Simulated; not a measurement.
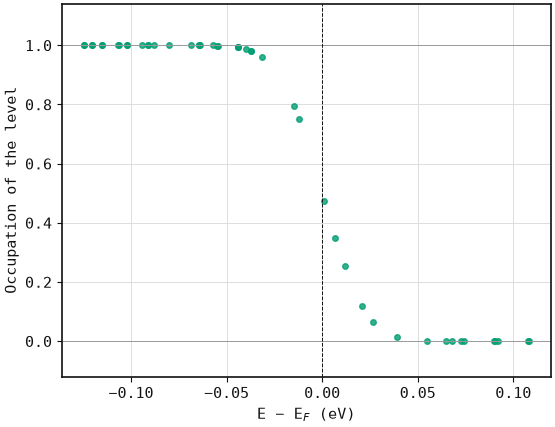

Occupations of the one-electron levels of the k mesh against their energy, from a run on ZnIr, space group P-6m2 (No. 187), 2 atoms in the cell, with the program.

Q: Which smearing scheme was used (Fermi-Dirac, Gaussian, Methfessel-Paxton or cold), and about what width?

A: Gaussian smearing with a width of 0.025 eV. The occupations stay between 0 and 1 and die off fast, as an error function; the slope at the Fermi level is 1/(√π × width).

Run time: the run behind this (2 atoms in its input) took 9.1 s on 4 threads of Arm Neoverse V1, with a peak memory of 0.61 GiB. The host was shared with other jobs. The program was a development build.
